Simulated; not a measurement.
**Run report: CH$_{4}$LiNSi, single-point calculation**

The run: single-point calculation of CH$_{4}$LiNSi. Method and program: RKS wB97M-V/def2-TZVPP.

The geometry comes from this level: PBE0-D4/def2-TZVP.

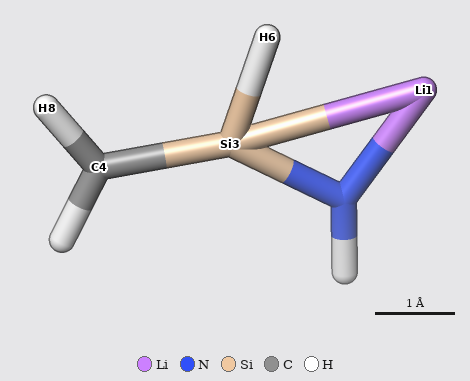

The structure as given in the input (stick view, seen at a tilt; atoms are numbered from 1 in the order of the input). Sticks mark near contacts. Bond lengths as drawn: C–H 1.08 Å, C–Si 1.70 Å, H–N 1.01 Å, H–Si 1.52 Å, Li–N 1.77 Å, Li–Si 2.55 Å and N–Si 1.66 Å.

Input
```yaml
crystal:
  periodic: [false, false, false]
  atoms:
    - {symbol: Li, position_ang: [-0.772398, 2.507205, -0.259971]}
    - {symbol: N, position_ang: [0.262672, 1.259139, -0.981037]}
    - {symbol: Si, position_ang: [-0.120734, 0.076416, 0.119338]}
    - {symbol: C, position_ang: [0.209206, -1.545166, 0.508917]}
    - {symbol: H, position_ang: [0.909941, 1.065876, -1.729562]}
    - {symbol: H, position_ang: [-1.098327, 0.808936, 1.026207]}
    - {symbol: H, position_ang: [0.884209, -2.178777, -0.052762]}
    - {symbol: H, position_ang: [-0.274567, -1.993630, 1.368870]}
basis:
  gaussian: {orbitals: def2-TZVPP}
hamiltonian: {xc: {name: wB97M-V}}
```

Machine: 2 threads of Arm Neoverse V1, 95 GiB of memory available, shared host.

Launch command:
```bash
dft run in.yaml --threads 2 --pin off --events-out ev --progress --plain --max-ram 4352MiB
```

What the program printed
```
Functional definition: wB97M-V
  name "wB97M-V"
  cite "Mardirossian & Head-Gordon, J. Chem. Phys. 144, 214110 (2016) doi:10.1063/1.4952647"
  cite "Becke, J. Chem. Phys. 107, 8554 (1997) doi:10.1063/1.475007"
  cite "Vydrov & Van Voorhis, J. Chem. Phys. 133, 244103 (2010) doi:10.1063/1.3521275"
  # Of w^i u^j: cxij and so on, Table III.
  parameter omega = 0.3/bohr
  parameter cx = 0.15
  parameter cx01 = 1.007
  parameter cx10 = 0.259
  parameter css00 = 0.443
  parameter css04 = -1.437
  parameter css10 = -4.535
  parameter css20 = -3.390
  parameter css43 = 4.278
  parameter cos00 = 1.000
  parameter cos10 = 1.358
  parameter cos20 = 2.924
  parameter cos21 = -8.812
  parameter cos60 = -1.390
  parameter cos61 = 9.142
  parameter b = 6.0
  parameter c = 0.01
  gx(w, u) = 1 - cx + cx01*u + cx10*w
  gss(w, u) = css00 + css04*u^4 + css10*w + css20*w^2 + css43*w^4*u^3
  gos(w, u) = cos00 + cos10*w + (cos20 + cos21*u)*w^2 + (cos60 + cos61*u)*w^6
  exchange = spin_sum(e_x_unif_sr(omega)*gx(b97_w, b97_u_x)) + cx*exact_x_sr(omega) + exact_x_lr(omega)
  correlation = spin_sum(e_c_pw_mod_same_spin*gss(b97_w, b97_u_same))
      + integral(e_c_pw_mod_opposite_spin*gos(b97_w_opposite, b97_u_opposite)) + vv10(b, c)
1007 factors; their error is unknown
268 factors; integrals over basis functions are off by at most 2.0e-5 eV
mean field evaluation 1: about -10662.9326 eV, gradient 7.2e1 eV
mean field evaluation 2: about -10661.4892 eV, gradient 7.4e1 eV
mean field evaluation 4: about -10673.6917 eV, gradient 4.1e0 eV
mean field evaluation 8: about -10673.7404 eV, gradient 5.6e-2 eV
mean field evaluation 16: about -10673.7428 eV, gradient 3.4e-5 eV
mean field -10673.74281611 eV, -392.2528135695 hartree, gradient 3.4e-5 eV, S^2 0.000000; 0 other end points of the search recorded, 0 dependent functions left out
reference -10673.74287333 eV, -392.2528156722 hartree; 17, 17 occupied and 162, 162 virtual orbitals, 1007 factors
Total energy: -10673.74287333 eV, -392.2528156722 hartree
```

Key numbers

| quantity | value |
| --- | --- |
| outcome | converged |
| total energy | −10673.7429 eV |
| SCF solution under orbital rotations | stable |
| wall time | 11 s (CPU time 21 s) |
| peak memory | 0.47 GiB |
